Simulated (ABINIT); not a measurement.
# BaO (Fm-3m): G0W0 in ABINIT against the wavefunction cutoff in GW, part 2 of 2

How does the gap of BaO (Fm-3m) converge in the wavefunction cutoff in GW?

ABINIT 10.8.3; LDA and many-body steps on it, plane waves. Known limits of the many-body steps: not at the basis limit; no spin-orbit coupling; coarse k mesh.

So far. Step 2 (Screening, 4×4×4 mesh, 31 bands, screening to 106.1 eV): Local fields lower ε∞ by 10 %. On a Γ-centred mesh this coarse the value itself is usually too large, while a short band sum pulls it down. Step 5 (18 Ha): The gap on the mesh goes from 1.80 eV to 3.05 eV, a correction of +1.25 eV.

The database entry behind the starting cell differs from later determinations by our own check (about 0.7 % short), so it need not match the best structure at ambient conditions.

### 6. Screening, 4×4×4 mesh, 31 bands, screening to 106.1 eV

This step: RPA screening on LDA, plane waves, norm-conserving pseudopotentials.

Input file run.abi:

```
acell 3*1.0 Angstrom
rprim 
  -0.000000000000 2.750000000000 2.750000000000
  2.750000000000 -0.000000000000 2.750000000000
  2.750000000000 2.750000000000 -0.000000000000
ntypat 2
znucl 56 8
natom 2
typat 1 2
xred 
  0.000000000000 0.000000000000 0.000000000000
  0.500000000000 0.500000000000 0.500000000000
pp_dirpath "pseudos"
pseudos "Ba.upf, O.upf"
ecut 36
ngkpt 4 4 4
nshiftk 1
shiftk 0 0 0
kptopt 1
chksymbreak 0
istwfk *1
occopt 1
irdwfk 1
optdriver 3
nband 31
ecuteps 3.9
inclvkb 2
awtr 1
symchi 1
ecutwfn 27
indata_prefix "in"
outdata_prefix "out"
tmpdata_prefix "tmp"
```

Launch:

```console
$ OMP_NUM_THREADS=1 mpirun -n 4 abinit run.abi > log
```

The program printed:

```text
.Version 10.8.3 of ABINIT. v10.8.2 released Aug 2026.

 Symmetries : space group Fm -3 m (#225); Bravais cF (face-center cubic)
[... echo of the input left out ...]
== DATASET  1 ==================================================================
-   mpi_nproc: 4, omp_nthreads: 1 (-1 if OMP is not activated)

--- !DatasetInfo
iteration_state: {dtset: 1, }
dimensions: {natom: 2, nkpt: 8, mband: 31, nsppol: 1, nspinor: 1, nspden: 1, mpw: 1893, }
cutoff_energies: {ecut:  27.0, pawecutdg:  -1.0, }
[...]
--------------------------------------------------------------------------------
[... chi0 elements left out ...]
 For q-point:  0.000010 0.000020 0.000030
  dielectric constant =   4.3393
  dielectric constant without local fields =   4.8034

  Average fulfillment of the sum rule on Im[epsilon] for q-point    1 :     43.38  [%]
[... wings left out ...]
  q-point number  2        q = ( 0.250000, 0.000000, 0.000000) [r.l.u.]
--------------------------------------------------------------------------------
[... chi0 elements left out ...]
  Average fulfillment of the sum rule on Im[epsilon] for q-point    2 :     71.41  [%]

 [... 6 further q-points ...]
```

The job ended after 3.6 s (4 MPI ranks of Arm Neoverse V2, shared host; peak memory 0.39 GiB; 14 s of CPU time).

This step gave:

* ε∞ with local fields, on this mesh, along the program's q direction: 4.339
* the same without local fields: 4.803
* plasma frequency: 23.03 eV
* plane waves in the screening matrix: 113

### 7. 27 Ha

This step: G0W0 on LDA, plane waves, norm-conserving pseudopotentials.

run.abi: that of step 6 with these lines changed.

```diff
@@ -23,8 +23,17 @@
 irdwfk 1
-optdriver 3
+optdriver 4
 nband 31
+gwcalctyp 0
+ecutsigx 27
+symsigma 1
+nkptgw 2
+kptgw 
+  0.5000000000 0.5000000000 0.0000000000
+  0.0000000000 0.0000000000 0.0000000000
+bdgw 
+  6 10
+  6 12
 ecuteps 3.9
-inclvkb 2
-awtr 1
-symchi 1
+irdscr 1
+ppmodel 1
 ecutwfn 27
```

The program printed:

```text
.Version 10.8.3 of ABINIT. v10.8.2 released Aug 2026.

 Symmetries : space group Fm -3 m (#225); Bravais cF (face-center cubic)
[... echo of the input left out ...]
== DATASET  1 ==================================================================
-   mpi_nproc: 4, omp_nthreads: 1 (-1 if OMP is not activated)

--- !DatasetInfo
iteration_state: {dtset: 1, }
dimensions: {natom: 2, nkpt: 8, mband: 31, nsppol: 1, nspinor: 1, nspden: 1, mpw: 1893, }
cutoff_energies: {ecut:  27.0, pawecutdg:  -1.0, }
[...]
Band     E0 <VxcDFT>   SigX SigC(E0)      Z dSigC/dE  Sig(E)    E-E0       E
[...]
11  10.087 -10.115  -4.929  -3.477   0.844  -0.185  -8.672   1.442  11.529
       12  10.087 -10.115  -4.929  -3.477   0.844  -0.185  -8.672   1.442  11.529

== END DATASET(S) ==============================================================
================================================================================

 -outvars: echo values of variables after computation  --------
           etotal      0.0000000000E+00
            nband          31
             nkpt           8
          spgroup         225
 [... the other variables as echoed above ...]

 Calculation completed.
```

The job ended after 2.6 s (4 MPI ranks; peak memory 0.13 GiB; 10 s of CPU time).

This step gave:

```
G0W0 gap on the points computed              : 3.103 eV
starting gap on the mesh                     : 1.801 eV
k of the valence top                         : 0.5, 0.5, 0
k of the conduction bottom                   : 0.5, 0.5, 0
least direct G0W0 gap on the computed points : 3.103 eV
```

Against the run before, the gap moves by +0.051 eV.

### 8. Screening, 4×4×4 mesh, 31 bands, screening to 106.1 eV

This step: RPA screening on LDA, plane waves, norm-conserving pseudopotentials.

run.abi: that of step 7 with these lines changed.

```diff
@@ -23,18 +23,8 @@
 irdwfk 1
-optdriver 4
+optdriver 3
 nband 31
-gwcalctyp 0
-ecutsigx 27
-symsigma 1
-nkptgw 2
-kptgw 
-  0.5000000000 0.5000000000 0.0000000000
-  0.0000000000 0.0000000000 0.0000000000
-bdgw 
-  6 10
-  6 12
 ecuteps 3.9
-irdscr 1
-ppmodel 1
-ecutwfn 27
+inclvkb 2
+awtr 1
+symchi 1
 indata_prefix "in"
```

The program printed:

```text
.Version 10.8.3 of ABINIT. v10.8.2 released Aug 2026.

 Symmetries : space group Fm -3 m (#225); Bravais cF (face-center cubic)
[... echo of the input left out ...]
== DATASET  1 ==================================================================
-   mpi_nproc: 4, omp_nthreads: 1 (-1 if OMP is not activated)

--- !DatasetInfo
iteration_state: {dtset: 1, }
dimensions: {natom: 2, nkpt: 8, mband: 31, nsppol: 1, nspinor: 1, nspden: 1, mpw: 2914, }
cutoff_energies: {ecut:  36.0, pawecutdg:  -1.0, }
[...]
--------------------------------------------------------------------------------
[... chi0 elements left out ...]
 For q-point:  0.000010 0.000020 0.000030
  dielectric constant =   4.3371
  dielectric constant without local fields =   4.8009

  Average fulfillment of the sum rule on Im[epsilon] for q-point    1 :     43.38  [%]
[... wings left out ...]
  q-point number  2        q = ( 0.250000, 0.000000, 0.000000) [r.l.u.]
--------------------------------------------------------------------------------
[... chi0 elements left out ...]
  Average fulfillment of the sum rule on Im[epsilon] for q-point    2 :     71.42  [%]

 [... 6 further q-points ...]
```

The job ended after 4.3 s (4 MPI ranks; peak memory 0.47 GiB).

This step gave:

* ε∞ with local fields, on this mesh, along the program's q direction: 4.337
* the same without local fields: 4.801
* plasma frequency: 23.03 eV
* plane waves in the screening matrix: 113

### 9. 36 Ha

This step: G0W0 on LDA, plane waves, norm-conserving pseudopotentials.

run.abi: that of step 8 with these lines changed.

```diff
@@ -23,8 +23,17 @@
 irdwfk 1
-optdriver 3
+optdriver 4
 nband 31
+gwcalctyp 0
+ecutsigx 36
+symsigma 1
+nkptgw 2
+kptgw 
+  0.5000000000 0.5000000000 0.0000000000
+  0.0000000000 0.0000000000 0.0000000000
+bdgw 
+  6 10
+  6 12
 ecuteps 3.9
-inclvkb 2
-awtr 1
-symchi 1
+irdscr 1
+ppmodel 1
 indata_prefix "in"
```

The program printed:

```text
.Version 10.8.3 of ABINIT. v10.8.2 released Aug 2026.

 Symmetries : space group Fm -3 m (#225); Bravais cF (face-center cubic)
[... echo of the input left out ...]
== DATASET  1 ==================================================================
-   mpi_nproc: 4, omp_nthreads: 1 (-1 if OMP is not activated)

--- !DatasetInfo
iteration_state: {dtset: 1, }
dimensions: {natom: 2, nkpt: 8, mband: 31, nsppol: 1, nspinor: 1, nspden: 1, mpw: 2914, }
cutoff_energies: {ecut:  36.0, pawecutdg:  -1.0, }
[...]
Band     E0 <VxcDFT>   SigX SigC(E0)      Z dSigC/dE  Sig(E)    E-E0       E
[...]
11  10.087 -10.115  -4.929  -3.477   0.844  -0.185  -8.672   1.442  11.529
       12  10.087 -10.115  -4.929  -3.477   0.844  -0.185  -8.672   1.442  11.529

== END DATASET(S) ==============================================================
================================================================================

 -outvars: echo values of variables after computation  --------
           etotal      0.0000000000E+00
            nband          31
             nkpt           8
          spgroup         225
 [... the other variables as echoed above ...]

 Calculation completed.
```

Run time: 2.9 s. Hardware: 4 MPI ranks; peak memory 0.15 GiB.

This step gave:

```yaml
g0w0_gap_on_the_points_computed: 3.112 eV
starting_gap_on_the_mesh: 1.801 eV
k_of_the_valence_top: 0.5, 0.5, 0
k_of_the_conduction_bottom: 0.5, 0.5, 0
least_direct_g0w0_gap_on_the_computed_points: 3.112 eV
```

Against the run before, the gap moves by +0.009 eV.

### 10. The runs together

Times are wall times on 4 MPI ranks of Arm Neoverse V2, shared host, good to a factor of about two. A run's time includes the screening step that it read.

```tsv
run	mesh	bands	screening cutoff (eV)	DFT gap (eV)	gap on the mesh (eV)	direct (eV)	ε∞ used	time
10.8 Ha	4×4×4	31	106.1	1.801	2.965	2.965	4.46	4.9 s
18 Ha	4×4×4	31	106.1	1.801	3.052	3.052	4.36	5.9 s
27 Ha	4×4×4	31	106.1	1.801	3.103	3.103	4.34	6.2 s
36 Ha	4×4×4	31	106.1	1.801	3.112	3.112	4.34	7.2 s
```

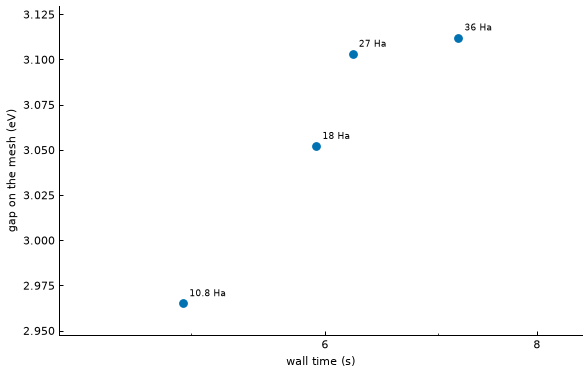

Result against wall time.

### 11. Summary of results

* 10.8 Ha: 2.965 eV
* 18 Ha: 3.052 eV
* 27 Ha: 3.103 eV
* 36 Ha: 3.112 eV
* known limits: not at the basis limit; no spin-orbit coupling; coarse k mesh

**Reading.** The setting moved: wavefunction cutoff in GW. From 10.8 Ha to 36 Ha the gap moves by +0.15 eV. It holds to 0.03 eV from 27 Ha on. Bands and screening cutoff are coupled, so a series along one setting does not show full convergence. The exchange cutoff follows the wavefunction cutoff here. Bands and cutoff are finite, so the gap is not at the basis limit. The miss can reach some tenths of an eV and take either sign; the mesh is an error of its own. In the G0W0 runs levels were corrected at 2 k points alone, so a gap called «on the mesh» is the least over those, and an edge elsewhere would be missed. The 4×4×4 mesh is coarse for this cell, which bears on the long-range parts of exchange and screening. The many-body steps are scalar-relativistic: spin-orbit coupling is not in them.

[Paths, hosts, dates, memory and timing lines, banners, echoed tables and standing remarks are left out of the program output.]

[Logs are printed without paths, hosts, clocks, repeated set-up lines and the standing remarks that a program may print on its own settings, such as how far it seeks lower states.]

[Runs of the session that timed out or met a known fault of the program may be left out.]

[Hosts, paths, dates, database ids (printed as entryN), source tags and the programs' standing remarks are cut or masked in the printed files.]

[G0W0 gaps are taken among the corrected bands and points alone; a level outside them can change the order at an edge.]

[Where the unnamed code stands beside ABINIT at settings called matched, ABINIT's density can come from a denser mesh and the files from another edition; pairs whose starting gaps differed by over 0.03 eV were left out, so agreement reads better than it is.]
